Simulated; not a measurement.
# Tl: Eliashberg function

Tl (space group P6₃/mmc, No. 194), with a = 3.571 Å and c = 5.671 Å. Computed with PBE: phonons by linear response on 3 × 3 × 2 wavevectors and couplings interpolated to an 18 × 18 × 12 mesh, at the computed lattice constants.

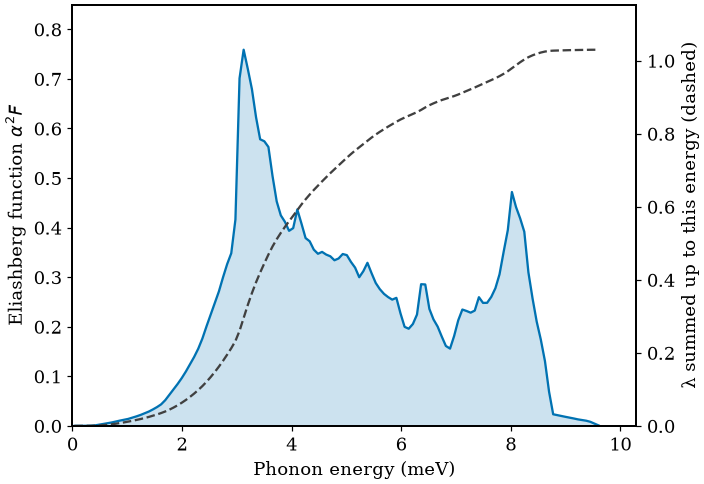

α²F counts the phonons at each energy, weighted by how strongly they scatter electrons at the Fermi level; λ is twice the integral of α²F(ω)/ω. The dashed line ends at λ = 1.03. Phonons under 3.7 meV supply half of it. The logarithmic mean of the phonon energies, weighted by the coupling, is 3.9 meV. With μ* = 0.1 for the Coulomb repulsion the Allen–Dynes formula turns these numbers into a superconducting transition near 3.4 K, an estimate that depends strongly on λ and μ*. Halving the mesh of the coupling within this run changes λ by 9 %, so it is settled no better than that.

Spin–orbit coupling is left out; with Tl in the crystal it can change these values noticeably.

Run time: 9.1 min on 4 threads of Arm Neoverse V1, shared host (DFPT phonons and electron-phonon coupling, PBE, Tl, 2 atoms, k-mesh 12×12×6, cutoff 420 eV, q-mesh 3×3×2, dense mesh 18×18×12).
